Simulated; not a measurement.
Geometry relaxation, with input and output: C₂H₃BO

System: C₂H₃BO.
Method: RKS PBE0-D4/def2-TZVP.

Figures and captions count atoms from 1; the log counts them from 0 in places.

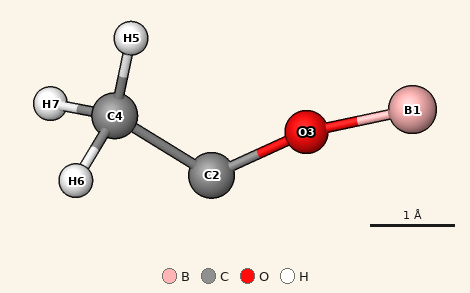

**Figure 1.** The starting structure (ball-and-stick view, seen at a tilt; atoms are numbered from 1 in the order of the input). Bond lengths as drawn: B–O 1.32 Å, C–C 1.48 Å, C–H 1.11 to 1.12 Å and C–O 1.34 Å.

Summary:

- outcome: converged
- total energy: −4837.6379 eV
- mean-field energy: −4837.5491 eV
- dispersion energy: −0.0888 eV
- SCF solution under orbital rotations: stable
- largest force (length of the vector) at the end: 0.005 eV/Å
- dipole moment: 3.75 D
- hardware: 2 threads of Arm Neoverse N1, 23 GiB of memory available, shared host
- wall time: 41 s (CPU time 78 s)
- peak memory: 0.23 GiB

Input:
```yaml
crystal:
  periodic: [false, false, false]
  atoms:
    - {symbol: B, position_ang: [0.918939, -2.400014, 0.893705]}
    - {symbol: C, position_ang: [-0.736396, -0.533028, 0.040046]}
    - {symbol: O, position_ang: [0.228055, -1.362531, 0.447951]}
    - {symbol: C, position_ang: [-0.149979, 0.782772, -0.299041]}
    - {symbol: H, position_ang: [0.957865, 0.867792, -0.344739]}
    - {symbol: H, position_ang: [-0.549276, 1.452185, 0.503905]}
    - {symbol: H, position_ang: [-0.646437, 1.170181, -1.214193]}
basis:
  gaussian: {orbitals: def2-TZVP}
hamiltonian: {xc: pbe0, dispersion: d4}
relax: {f_tol: 0.005, max_steps: 200}
```

Command:
```bash
dft run in.yaml --threads 2 --pin off --events-out ev --progress --plain --max-ram 4352MiB
```

What the program printed:
```
Functional definition: PBE0
  name "PBE0"
  cite "Adamo & Barone, J. Chem. Phys. 110, 6158 (1999) doi:10.1063/1.478522"
  cite "Perdew, Burke & Ernzerhof, Phys. Rev. Lett. 77, 3865 (1996) doi:10.1103/PhysRevLett.77.3865"
  parent pbe
  parameter a = 0.25
  parameter kappa = 0.804
  parameter beta = 0.06672455060314922
  exchange = (1 - a)*pbe_x(kappa = kappa, mu = beta*pi^2/3) + a*exact_x
  correlation = pbe_c(beta = beta)
812 factors; their error is unknown
mean field evaluation 1: about -4832.2421 eV, gradient 5.2e1 eV
mean field evaluation 2: about -4827.5309 eV, gradient 7.1e1 eV
mean field evaluation 4: about -4837.4872 eV, gradient 3.3e0 eV
mean field evaluation 8: about -4837.5096 eV, gradient 4.0e-1 eV
mean field evaluation 16: about -4837.5099 eV, gradient 2.9e-5 eV
mean field -4837.50985293 eV, -177.7752081132 hartree, gradient 2.9e-5 eV, S^2 0.000000; 0 other end points of the search recorded, 0 dependent functions left out
the calculation of the forces begins
reference -4837.50988134 eV, -177.7752091574 hartree; 14, 14 occupied and 128, 128 virtual orbitals, 812 factors
relax step   1: F+E_penalty+E_count = -4837.59848433 eV  Δ(F+E_penalty+E_count) = +0.000e0 eV  max|allowed force component| = 6.654e-1 eV/Å  Δτ_max = 0.0000 Å  (27 SCF iters, accepted)
these checks for a lower state are left out or cut short: starts, cluster_reference, orbital_swaps, neighbouring_geometries, increment
812 factors; their error is unknown
mean field -4837.53532385 eV, -177.7761441523 hartree, gradient 1.2e-5 eV, S^2 0.000000; 0 other end points of the search recorded, 0 dependent functions left out
the calculation of the forces begins
reference -4837.53535214 eV, -177.7761451921 hartree; 14, 14 occupied and 128, 128 virtual orbitals, 812 factors
relax step   2: F+E_penalty+E_count = -4837.62436199 eV  Δ(F+E_penalty+E_count) = -2.588e-2 eV  max|allowed force component| = 2.839e-1 eV/Å  Δτ_max = 0.0232 Å  (34 SCF iters, accepted)
these checks for a lower state are left out or cut short: starts, cluster_reference, orbital_swaps, neighbouring_geometries, increment
812 factors; their error is unknown
mean field -4837.53976568 eV, -177.7763073864 hartree, gradient 1.2e-5 eV, S^2 0.000000; 0 other end points of the search recorded, 0 dependent functions left out
the calculation of the forces begins
reference -4837.53979392 eV, -177.7763084242 hartree; 14, 14 occupied and 128, 128 virtual orbitals, 812 factors
relax step   3: F+E_penalty+E_count = -4837.62892844 eV  Δ(F+E_penalty+E_count) = -4.566e-3 eV  max|allowed force component| = 1.096e-1 eV/Å  Δτ_max = 0.0110 Å  (33 SCF iters, accepted)
these checks for a lower state are left out or cut short: starts, cluster_reference, orbital_swaps, neighbouring_geometries, increment
812 factors; their error is unknown
mean field evaluation 32: about -4837.5426 eV, gradient 1.2e-3 eV
mean field -4837.54036832 eV, -177.7763295331 hartree, gradient 1.2e-5 eV, S^2 0.000000; 0 other end points of the search recorded, 0 dependent functions left out
the calculation of the forces begins
reference -4837.54039656 eV, -177.7763305710 hartree; 14, 14 occupied and 128, 128 virtual orbitals, 812 factors
relax step   4: F+E_penalty+E_count = -4837.62954537 eV  Δ(F+E_penalty+E_count) = -6.169e-4 eV  max|allowed force component| = 8.418e-2 eV/Å  Δτ_max = 0.0042 Å  (32 SCF iters, accepted)
these checks for a lower state are left out or cut short: starts, cluster_reference, orbital_swaps, neighbouring_geometries, increment
812 factors; their error is unknown
mean field -4837.54625830 eV, -177.7765459859 hartree, gradient 7.5e-6 eV, S^2 0.000000; 0 other end points of the search recorded, 0 dependent functions left out
the calculation of the forces begins
reference -4837.54628666 eV, -177.7765470280 hartree; 14, 14 occupied and 128, 128 virtual orbitals, 812 factors
relax step   5: F+E_penalty+E_count = -4837.63527769 eV  Δ(F+E_penalty+E_count) = -5.732e-3 eV  max|allowed force component| = 2.268e-1 eV/Å  Δτ_max = 0.0695 Å  (32 SCF iters, accepted)
these checks for a lower state are left out or cut short: starts, cluster_reference, orbital_swaps, neighbouring_geometries, increment
812 factors; their error is unknown
mean field -4837.54809049 eV, -177.7766133176 hartree, gradient 2.1e-5 eV, S^2 0.000000; 0 other end points of the search recorded, 0 dependent functions left out
the calculation of the forces begins
reference -4837.54811886 eV, -177.7766143601 hartree; 14, 14 occupied and 128, 128 virtual orbitals, 812 factors
relax step   6: F+E_penalty+E_count = -4837.63697238 eV  Δ(F+E_penalty+E_count) = -1.695e-3 eV  max|allowed force component| = 1.869e-1 eV/Å  Δτ_max = 0.0326 Å  (31 SCF iters, accepted)
these checks for a lower state are left out or cut short: starts, cluster_reference, orbital_swaps, neighbouring_geometries, increment
812 factors; their error is unknown
mean field -4837.54886894 eV, -177.7766419252 hartree, gradient 1.2e-5 eV, S^2 0.000000; 0 other end points of the search recorded, 0 dependent functions left out
the calculation of the forces begins
reference -4837.54889730 eV, -177.7766429673 hartree; 14, 14 occupied and 128, 128 virtual orbitals, 812 factors
relax step   7: F+E_penalty+E_count = -4837.63767036 eV  Δ(F+E_penalty+E_count) = -6.980e-4 eV  max|allowed force component| = 3.632e-2 eV/Å  Δτ_max = 0.0148 Å  (32 SCF iters, accepted)
these checks for a lower state are left out or cut short: starts, cluster_reference, orbital_swaps, neighbouring_geometries, increment
812 factors; their error is unknown
mean field evaluation 64: about -4837.5489 eV, gradient 1.3e-5 eV
mean field -4837.54892054 eV, -177.7766438215 hartree, gradient 1.3e-5 eV, S^2 0.000000; 0 other end points of the search recorded, 0 dependent functions left out
the calculation of the forces begins
reference -4837.54894889 eV, -177.7766448632 hartree; 14, 14 occupied and 128, 128 virtual orbitals, 812 factors
relax step   8: F+E_penalty+E_count = -4837.63772354 eV  Δ(F+E_penalty+E_count) = -5.318e-5 eV  max|allowed force component| = 2.005e-2 eV/Å  Δτ_max = 0.0062 Å  (32 SCF iters, accepted)
these checks for a lower state are left out or cut short: starts, cluster_reference, orbital_swaps, neighbouring_geometries, increment
812 factors; their error is unknown
mean field -4837.54898063 eV, -177.7766460295 hartree, gradient 1.3e-5 eV, S^2 0.000000; 0 other end points of the search recorded, 0 dependent functions left out
the calculation of the forces begins
reference -4837.54900897 eV, -177.7766470712 hartree; 14, 14 occupied and 128, 128 virtual orbitals, 812 factors
relax step   9: F+E_penalty+E_count = -4837.63778008 eV  Δ(F+E_penalty+E_count) = -5.654e-5 eV  max|allowed force component| = 1.004e-2 eV/Å  Δτ_max = 0.0028 Å  (34 SCF iters, accepted)
these checks for a lower state are left out or cut short: starts, cluster_reference, orbital_swaps, neighbouring_geometries, increment
812 factors; their error is unknown
mean field -4837.54900826 eV, -177.7766470451 hartree, gradient 1.3e-5 eV, S^2 0.000000; 0 other end points of the search recorded, 0 dependent functions left out
the calculation of the forces begins
reference -4837.54903661 eV, -177.7766480868 hartree; 14, 14 occupied and 128, 128 virtual orbitals, 812 factors
relax step  10: F+E_penalty+E_count = -4837.63779993 eV  Δ(F+E_penalty+E_count) = -1.985e-5 eV  max|allowed force component| = 9.183e-3 eV/Å  Δτ_max = 0.0032 Å  (33 SCF iters, accepted)
these checks for a lower state are left out or cut short: starts, cluster_reference, orbital_swaps, neighbouring_geometries, increment
812 factors; their error is unknown
mean field -4837.54907643 eV, -177.7766495501 hartree, gradient 1.3e-5 eV, S^2 0.000000; 0 other end points of the search recorded, 0 dependent functions left out
the calculation of the forces begins
reference -4837.54910477 eV, -177.7766505918 hartree; 14, 14 occupied and 128, 128 virtual orbitals, 812 factors
relax step  11: F+E_penalty+E_count = -4837.63783583 eV  Δ(F+E_penalty+E_count) = -3.590e-5 eV  max|allowed force component| = 1.908e-2 eV/Å  Δτ_max = 0.0112 Å  (34 SCF iters, accepted)
these checks for a lower state are left out or cut short: starts, cluster_reference, orbital_swaps, neighbouring_geometries, increment
812 factors; their error is unknown
mean field -4837.54909502 eV, -177.7766502335 hartree, gradient 1.3e-5 eV, S^2 0.000000; 0 other end points of the search recorded, 0 dependent functions left out
the calculation of the forces begins
reference -4837.54912337 eV, -177.7766512752 hartree; 14, 14 occupied and 128, 128 virtual orbitals, 812 factors
relax step  12: F+E_penalty+E_count = -4837.63784682 eV  Δ(F+E_penalty+E_count) = -1.099e-5 eV  max|allowed force component| = 4.539e-3 eV/Å  Δτ_max = 0.0028 Å  (33 SCF iters, accepted)
812 factors; their error is unknown
mean field evaluation 96: about -4837.5489 eV, gradient 3.9e-1 eV
```

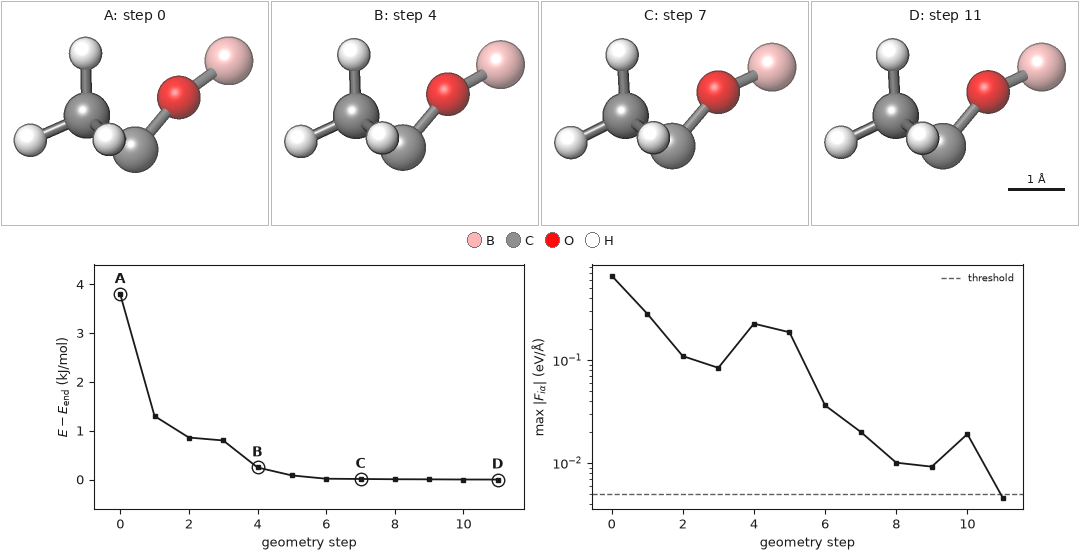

**Figure 2.** Frames of the relaxation (ball-and-stick view, seen at a tilt) above the curves, on which the letters mark them (the first geometry is step 0 here and step 1 in the log).

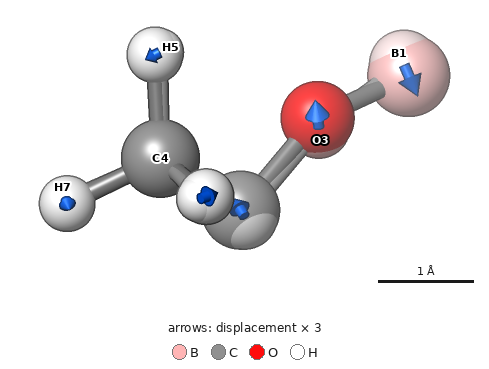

**Figure 3.** Start (faint) and end (solid) with the displacements as blue arrows, magnified 3 times (ball-and-stick view, seen at a tilt). The two geometries are laid on each other by the best rigid fit. The largest move after the best rigid fit is that of B1, 0.12 Å. Largest moves by element: B 0.12 Å, O 0.11 Å, C 0.09 Å, H 0.09 Å. Among the contacts that change: C4–H5 1.112 → 1.094 Å, B1–O3 1.324 → 1.308 Å, C4–H6 1.119 → 1.104 Å, C2–C4 1.480 → 1.471 Å. Among the angles that change: B1–O3–C2 165.1° → 152.2°. The energy falls by 3.80 kJ/mol in 11 geometry steps. The largest force component goes from 0.67 to 0.0045 eV/Å. (Atoms are counted from 1 in the order of the input.)

```
mean field -4837.54909502 eV, -177.7766502335 hartree, gradient 1.3e-5 eV, S^2 0.000000; 1 other end points of the search recorded, 0 dependent functions left out
the calculation of the forces begins
reference -4837.54912337 eV, -177.7766512752 hartree; 14, 14 occupied and 128, 128 virtual orbitals, 812 factors
Total energy: -4837.63787517 eV, -177.7799128437 hartree
Atom 0 at     0.808817    -2.418336     0.945956 Å, force    -0.000607     0.001114    -0.000801 eV/Å
Atom 1 at    -0.676105    -0.557222    -0.018635 Å, force     0.000010     0.004539    -0.001267 eV/Å
Atom 2 at     0.326313    -1.304867     0.457470 Å, force     0.000759     0.000465     0.000363 eV/Å
Atom 3 at    -0.157936     0.786013    -0.319835 Å, force     0.000477    -0.003210     0.002857 eV/Å
Atom 4 at     0.928134     0.893223    -0.391993 Å, force    -0.001389     0.000498     0.001788 eV/Å
Atom 5 at    -0.523448     1.378410     0.537226 Å, force     0.002234    -0.002345    -0.002660 eV/Å
Atom 6 at    -0.683004     1.200136    -1.182555 Å, force    -0.001483    -0.001061    -0.000280 eV/Å
Dipole moment:     0.009829     0.750907    -0.212842 e Å
```

Trajectory as extended XYZ (Å, eV, eV/Å), 12 frames, from step=1 to step=12:
```
7
Properties=species:S:1:pos:R:3:forces:R:3 step=1 energy=-4837.59848
B     0.9189   -2.4000    0.8937   -0.5381   0.6654  -0.2982
C    -0.7364   -0.5330    0.0400    0.2660  -0.0557   0.0273
O     0.2281   -1.3625    0.4480    0.3669  -0.3123   0.1639
C    -0.1500    0.7828   -0.2990    0.0179   0.3574  -0.0054
H     0.9579    0.8678   -0.3447   -0.5882  -0.0948   0.0177
H    -0.5493    1.4522    0.5039    0.2058  -0.3209  -0.3291
H    -0.6464    1.1702   -1.2142    0.2697  -0.2391   0.4238
7
Properties=species:S:1:pos:R:3:forces:R:3 step=2 energy=-4837.62436
B     0.9137   -2.3782    0.8878   -0.2707   0.2839  -0.1339
C    -0.7365   -0.5314    0.0349    0.1083  -0.0519   0.0201
O     0.2306   -1.3494    0.4445    0.2290  -0.1741   0.0976
C    -0.1516    0.7809   -0.2958   -0.0417   0.1407  -0.0158
H     0.9436    0.8530   -0.3422   -0.1728  -0.0407   0.0139
H    -0.5407    1.4412    0.5036    0.0703  -0.0995  -0.1115
H    -0.6364    1.1612   -1.2052    0.0776  -0.0583   0.1297
7
Properties=species:S:1:pos:R:3:forces:R:3 step=3 energy=-4837.62893
B     0.9046   -2.3721    0.8885   -0.0279  -0.0612   0.0163
C    -0.7291   -0.5331    0.0302   -0.0613  -0.0391   0.0001
O     0.2373   -1.3454    0.4453    0.0771   0.1096  -0.0191
C    -0.1535    0.7818   -0.2963   -0.0063  -0.0262  -0.0105
H     0.9361    0.8494   -0.3434    0.0279   0.0057   0.0011
H    -0.5365    1.4350    0.5036   -0.0024   0.0081   0.0212
H    -0.6360    1.1618   -1.2003   -0.0070   0.0031  -0.0091
7
Properties=species:S:1:pos:R:3:forces:R:3 step=4 energy=-4837.62954
B     0.9016   -2.3720    0.8909   -0.0239  -0.0644   0.0179
C    -0.7282   -0.5342    0.0270   -0.0535  -0.0306   0.0006
O     0.2400   -1.3426    0.4454    0.0773   0.0842  -0.0107
C    -0.1537    0.7815   -0.2971   -0.0067  -0.0142  -0.0158
H     0.9360    0.8497   -0.3451    0.0191   0.0034   0.0009
H    -0.5352    1.4317    0.5059   -0.0046   0.0098   0.0186
H    -0.6376    1.1632   -1.1994   -0.0076   0.0119  -0.0116
7
Properties=species:S:1:pos:R:3:forces:R:3 step=5 energy=-4837.63528
B     0.8512   -2.3902    0.9352   -0.0967   0.1229  -0.0614
C    -0.7012   -0.5523   -0.0182   -0.0184   0.0123   0.0040
O     0.2866   -1.3117    0.4523    0.1503  -0.2268   0.1087
C    -0.1584    0.7814   -0.3147    0.0124   0.0961  -0.0021
H     0.9320    0.8661   -0.3774   -0.0615   0.0034  -0.0012
H    -0.5203    1.3867    0.5369    0.0105  -0.0343  -0.0574
H    -0.6671    1.1973   -1.1866    0.0034   0.0263   0.0094
7
Properties=species:S:1:pos:R:3:forces:R:3 step=6 energy=-4837.63697
B     0.8262   -2.4022    0.9523   -0.0751   0.1239  -0.0593
C    -0.6856   -0.5592   -0.0321   -0.0067   0.0217  -0.0055
O     0.3070   -1.3051    0.4577    0.1122  -0.1869   0.0867
C    -0.1584    0.7825   -0.3223   -0.0026   0.0717   0.0109
H     0.9297    0.8829   -0.3927   -0.0386  -0.0123   0.0021
H    -0.5158    1.3680    0.5449    0.0087  -0.0238  -0.0423
H    -0.6803    1.2105   -1.1801    0.0020   0.0056   0.0074
7
Properties=species:S:1:pos:R:3:forces:R:3 step=7 energy=-4837.63767
B     0.8137   -2.4090    0.9565   -0.0226   0.0363  -0.0176
C    -0.6766   -0.5606   -0.0349   -0.0227   0.0008  -0.0024
O     0.3183   -1.3040    0.4605    0.0353  -0.0310   0.0152
C    -0.1585    0.7852   -0.3245    0.0048  -0.0106   0.0131
H     0.9282    0.8887   -0.3976   -0.0097   0.0114   0.0003
H    -0.5163    1.3637    0.5462    0.0078  -0.0035  -0.0157
H    -0.6861    1.2133   -1.1786    0.0071  -0.0035   0.0071
7
Properties=species:S:1:pos:R:3:forces:R:3 step=8 energy=-4837.63772
B     0.8079   -2.4110    0.9572    0.0078  -0.0201   0.0088
C    -0.6750   -0.5622   -0.0349    0.0147   0.0149   0.0011
O     0.3231   -1.3028    0.4609   -0.0060   0.0113  -0.0097
C    -0.1581    0.7841   -0.3246   -0.0170   0.0045  -0.0020
H     0.9271    0.8943   -0.3991    0.0158  -0.0143   0.0005
H    -0.5151    1.3626    0.5453   -0.0096   0.0042   0.0094
H    -0.6871    1.2125   -1.1771   -0.0056  -0.0006  -0.0081
7
Properties=species:S:1:pos:R:3:forces:R:3 step=9 energy=-4837.63778
B     0.8092   -2.4111    0.9556    0.0026  -0.0100   0.0041
C    -0.6752   -0.5610   -0.0332   -0.0010   0.0041   0.0020
O     0.3228   -1.3030    0.4604   -0.0003   0.0089  -0.0066
C    -0.1584    0.7849   -0.3240   -0.0022  -0.0067   0.0028
H     0.9275    0.8917   -0.3978    0.0045   0.0008   0.0006
H    -0.5166    1.3647    0.5449   -0.0021   0.0025   0.0006
H    -0.6865    1.2112   -1.1782   -0.0015   0.0005  -0.0034
7
Properties=species:S:1:pos:R:3:forces:R:3 step=10 energy=-4837.63780
B     0.8097   -2.4122    0.9538    0.0011  -0.0069   0.0026
C    -0.6756   -0.5601   -0.0306   -0.0049  -0.0011   0.0020
O     0.3230   -1.3035    0.4598    0.0007   0.0092  -0.0055
C    -0.1584    0.7851   -0.3233    0.0053  -0.0049   0.0057
H     0.9277    0.8915   -0.3965   -0.0003   0.0027  -0.0005
H    -0.5178    1.3673    0.5435   -0.0010   0.0007  -0.0020
H    -0.6858    1.2093   -1.1791   -0.0008   0.0004  -0.0024
7
Properties=species:S:1:pos:R:3:forces:R:3 step=11 energy=-4837.63784
B     0.8084   -2.4174    0.9472    0.0007  -0.0011   0.0002
C    -0.6761   -0.5577   -0.0201    0.0087   0.0191  -0.0066
O     0.3262   -1.3043    0.4576    0.0014  -0.0039   0.0021
C    -0.1576    0.7861   -0.3207   -0.0130  -0.0176   0.0096
H     0.9284    0.8934   -0.3925   -0.0021  -0.0004  -0.0025
H    -0.5225    1.3760    0.5383    0.0011   0.0022  -0.0030
H    -0.6839    1.2013   -1.1821    0.0032   0.0017   0.0003
7
Properties=species:S:1:pos:R:3:forces:R:3 step=12 energy=-4837.63785
B     0.8088   -2.4183    0.9460   -0.0006   0.0011  -0.0008
C    -0.6761   -0.5572   -0.0186    0.0000   0.0045  -0.0013
O     0.3263   -1.3049    0.4575    0.0008   0.0005   0.0004
C    -0.1579    0.7860   -0.3198    0.0005  -0.0032   0.0029
H     0.9281    0.8932   -0.3920   -0.0014   0.0005   0.0018
H    -0.5234    1.3784    0.5372    0.0022  -0.0023  -0.0027
H    -0.6830    1.2001   -1.1826   -0.0015  -0.0011  -0.0003
```

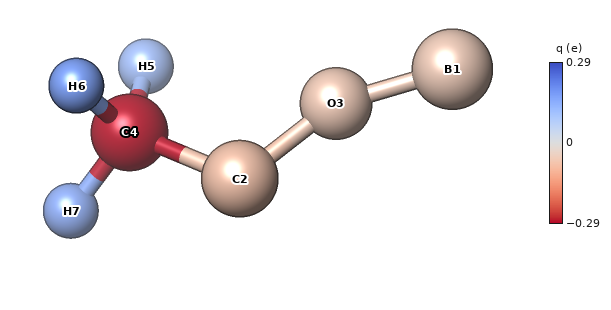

**Figure 4.** Mulliken charges, as the colour of each atom (ball-and-stick view, seen at a tilt; atoms are numbered from 1 in the order of the input). By element: B −0.05, C −0.28 to −0.07, O −0.05 and H +0.13 to +0.16 e.
